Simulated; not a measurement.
# Capture of an electron: V_O(2) in TiAl₂O₅

An O vacancy (V_O(2)) in TiAl₂O₅ (Cmcm), in a supercell of 96 atoms. It takes up an electron and goes from charge +1 to 0, without light: the energy goes into the lattice (PBEsol curves).

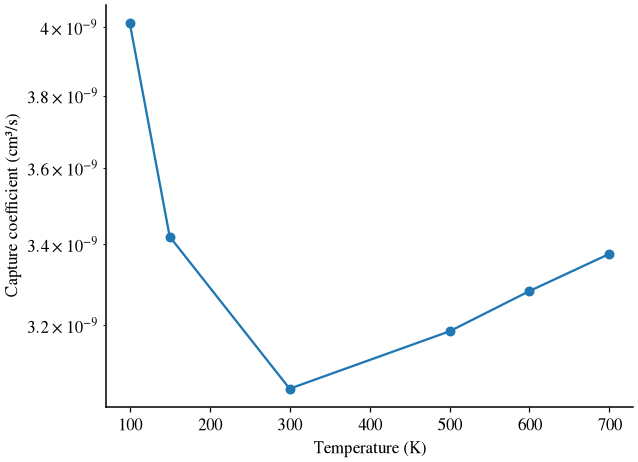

At 300 K the coefficient is 3.1 × 10⁻⁹ cm³/s. With 1 × 10¹⁵ such defects per cm³ a free electron would last about 3.3 × 10⁻⁷ s if nothing else caught it; capture with light isn't counted. From 100 to 700 K it changes by a factor of 1.2. Only one effective coordinate of the defect is counted, no long-range polar vibration of the host. In PBEsol each capture sets 0.28 eV free, which goes into vibrations; as the gap is too small there, the true figure may well be larger. Such rates depend exponentially on the curves, so errors of a power of ten or more are common, and a semilocal functional misplaces the level.

Values given without a source come from calculations.

Wall times in the study that this comes from, which may hold more runs than are used here, all on 4 threads of Intel Xeon Platinum 8488C (Sapphire Rapids), shared host:

| run | level | formula | atoms | charge | k-mesh | cutoff | runs | wall time |
| --- | --- | --- | --- | --- | --- | --- | --- | --- |
| SCF | PBEsol | TiAl2O5 | 16 | 0 | 8×8×3 | 420 eV | 1 | 5.4 s |
| SCF | PBEsol | TiAl2O5 | 96 | 0 | 1×1×1 | 420 eV | 1 | 7.1 s |
| relaxation of atoms | PBEsol | TiAl2O5 | 96 | 0 | 1×1×1 | 420 eV | 2 | 21 to 38 s each |
| relaxation of atoms | PBEsol, spin-polarised | Ti12Al24O59 | 95 | 0 to +1 | 1×1×1 | 420 eV | 2 | 1.8 to 2.4 min each |
| relaxation of atoms | PBEsol | Ti12Al24O59 | 95 | 0 | 1×1×1 | 420 eV | 1 | 64 s |
| relaxation of atoms | PBEsol | TiAl2O5 | 16 | 0 | 3×2×1 | 420 eV | 1 | 3.5 s |
| SCF and fields at the nuclei, from a saved state | PBEsol, spin-polarised | Ti12Al24O59 | 95 | 0 to +1 | 1×1×1 | 420 eV | 2 | 25 to 27 s each |
| SCF, from a saved state | PBEsol | Ti12Al24O59 | 95 | 0 | 1×1×1 | 420 eV to 820 eV | 15 | 5.8 to 35 s each |
| SCF and bands | PBEsol | TiAl2O5 | 16 | 0 | 3×2×1 to 8×8×3 | 420 eV | 2 | 15 to 21 s each |
| SCF, from a saved state | PBEsol, spin-polarised | Ti12Al24O59 | 95 | +1 | 1×1×1 | 420 eV | 9 | 13 to 40 s each |
| SCF | PBEsol | Ti12Al24O59 | 95 | 0 | 1×1×1 | 820 eV | 1 | 42 s |
| SCF and states at listed k-points, from a saved state | PBEsol | TiAl2O5 | 16 | 0 | 8×8×3 | 420 eV | 1 | 3.8 s |
| capture-carriers (post-processing) | PBEsol | Ti12Al24O59 | 95 | 0 | – | – | 1 | 0.43 s |

Each time is that of one step. Some steps read the files of earlier runs, which need not all be listed here.
